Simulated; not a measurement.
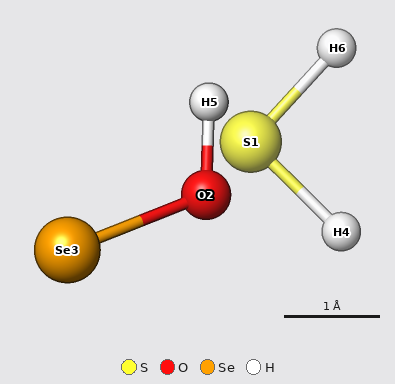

*The structure (ball-and-stick view, seen at a tilt; atoms are numbered from 1 in the order of the input).*

Bond lengths as drawn: H–O 0.98 Å, H–S 1.35 Å and O–Se 1.71 Å.

## Run report: H₃SeSO (charge +1), single-point calculation

H₃SeSO, charge +1, computed with RKS wB97M-V/def2-TZVPP.

The geometry comes from this level: PBE0-D4/def2-TZVP.

### The input
```yaml
crystal:
  periodic: [false, false, false]
  atoms:
    - {symbol: S, position_ang: [-0.588770, -0.517237, -1.711520]}
    - {symbol: O, position_ang: [0.595496, 0.066553, 0.840412]}
    - {symbol: Se, position_ang: [1.825367, 1.216076, 1.133706]}
    - {symbol: H, position_ang: [-1.732135, -0.113010, -1.127201]}
    - {symbol: H, position_ang: [0.949667, -0.811881, 0.602643]}
    - {symbol: H, position_ang: [-1.002351, -1.797013, -1.791550]}
basis:
  gaussian: {orbitals: def2-TZVPP}
total_charge: 1
hamiltonian: {xc: {name: wB97M-V}}
```

Launch command:
```bash
dft run in.yaml --threads 2 --pin off --events-out ev --progress --plain --max-ram 4352MiB
```

### The program's output
```
Functional definition: wB97M-V
  name "wB97M-V"
  cite "Mardirossian & Head-Gordon, J. Chem. Phys. 144, 214110 (2016) doi:10.1063/1.4952647"
  cite "Becke, J. Chem. Phys. 107, 8554 (1997) doi:10.1063/1.475007"
  cite "Vydrov & Van Voorhis, J. Chem. Phys. 133, 244103 (2010) doi:10.1063/1.3521275"
  # Of w^i u^j: cxij and so on, Table III.
  parameter omega = 0.3/bohr
  parameter cx = 0.15
  parameter cx01 = 1.007
  parameter cx10 = 0.259
  parameter css00 = 0.443
  parameter css04 = -1.437
  parameter css10 = -4.535
  parameter css20 = -3.390
  parameter css43 = 4.278
  parameter cos00 = 1.000
  parameter cos10 = 1.358
  parameter cos20 = 2.924
  parameter cos21 = -8.812
  parameter cos60 = -1.390
  parameter cos61 = 9.142
  parameter b = 6.0
  parameter c = 0.01
  gx(w, u) = 1 - cx + cx01*u + cx10*w
  gss(w, u) = css00 + css04*u^4 + css10*w + css20*w^2 + css43*w^4*u^3
  gos(w, u) = cos00 + cos10*w + (cos20 + cos21*u)*w^2 + (cos60 + cos61*u)*w^6
  exchange = spin_sum(e_x_unif_sr(omega)*gx(b97_w, b97_u_x)) + cx*exact_x_sr(omega) + exact_x_lr(omega)
  correlation = spin_sum(e_c_pw_mod_same_spin*gss(b97_w, b97_u_same))
      + integral(e_c_pw_mod_opposite_spin*gos(b97_w_opposite, b97_u_opposite)) + vv10(b, c)
1014 factors; their error is unknown
195 factors; integrals over basis functions are off by at most 3.8e-5 eV
mean field evaluation 1: about -78256.7201 eV, gradient 7.2e1 eV
mean field evaluation 2: about -78231.6342 eV, gradient 1.3e2 eV
mean field evaluation 4: about -78266.1483 eV, gradient 3.8e0 eV
mean field evaluation 8: about -78266.1819 eV, gradient 2.3e-1 eV
mean field evaluation 16: about -78266.4268 eV, gradient 7.1e-3 eV
mean field evaluation 32: about -78266.4268 eV, gradient 4.6e-5 eV
mean field -78266.42681444 eV, -2876.2381345412 hartree, gradient 4.6e-5 eV, S^2 0.000000; 2 other end points of the search recorded, 0 dependent functions left out
reference -78266.42685704 eV, -2876.2381361068 hartree; 30, 30 occupied and 133, 133 virtual orbitals, 1014 factors
Total energy: -78266.42685704 eV, -2876.2381361068 hartree
```

### Key numbers

```tsv
quantity	value
outcome	converged
total energy	−78266.4269 eV
SCF solution under orbital rotations	stable
hardware	2 threads of Arm Neoverse V1, 23 GiB of memory available, shared host
wall time	25 s (CPU time 48 s)
peak memory	0.57 GiB
```
